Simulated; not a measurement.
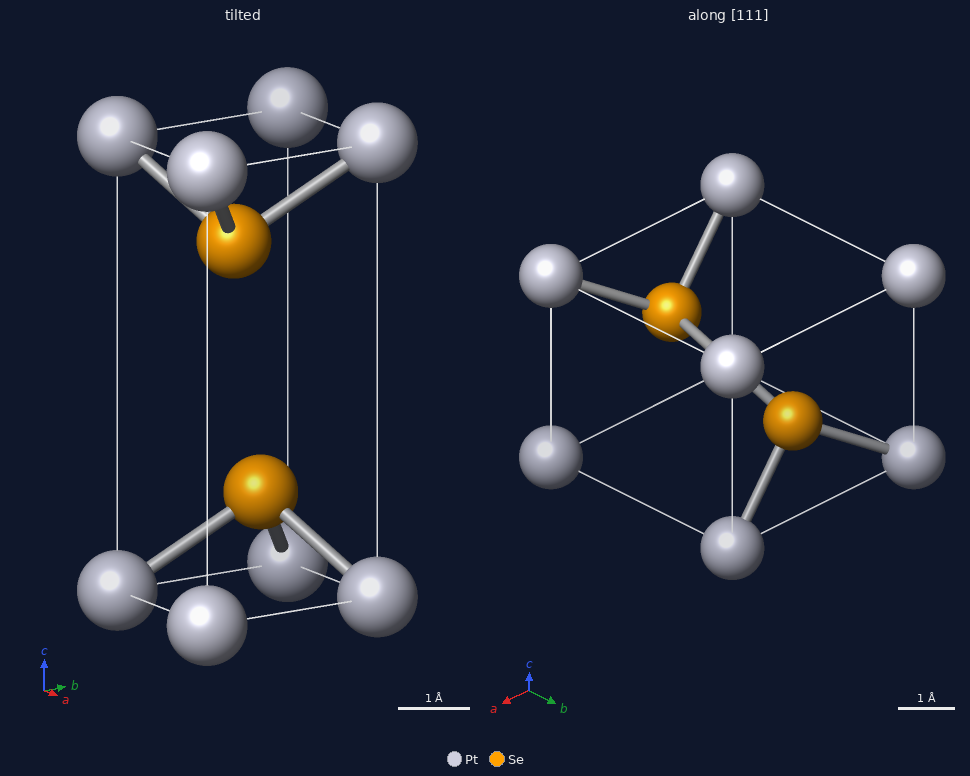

Ball-and-stick drawing of the structure, looking slightly off an axis and along [111]. The parallelepiped is the conventional unit cell.

Give a description of the structure.

- The formula is PtSe$_{2}$.
- It is primitive hexagonal, space group P-3m1 (No. 164).
- In terms of structure types, this is cadmium iodide (CdI₂, 1T) type.
- Content of the cell: 1 Pt, 2 Se (Z = 1).
- Each Pt atom is coordinated by six Se in a distorted octahedral arrangement at about 2.5 Å. Around each Se lie three Pt in a trigonal pyramidal arrangement at about 2.5 Å.
- The bonds build PtSe2 layers parallel to (001).

The cell started as a structure as deposited in the Crystallography Open Database. The structure drawn was relaxed with DFT PBE, scalar-relativistic, plane waves, PAW.

The PBE cell relaxation behind this (3 atoms in its input) took 22 s on one thread of Arm Neoverse V1, with a peak memory of 0.42 GiB. The host was shared, and the program was a development build.
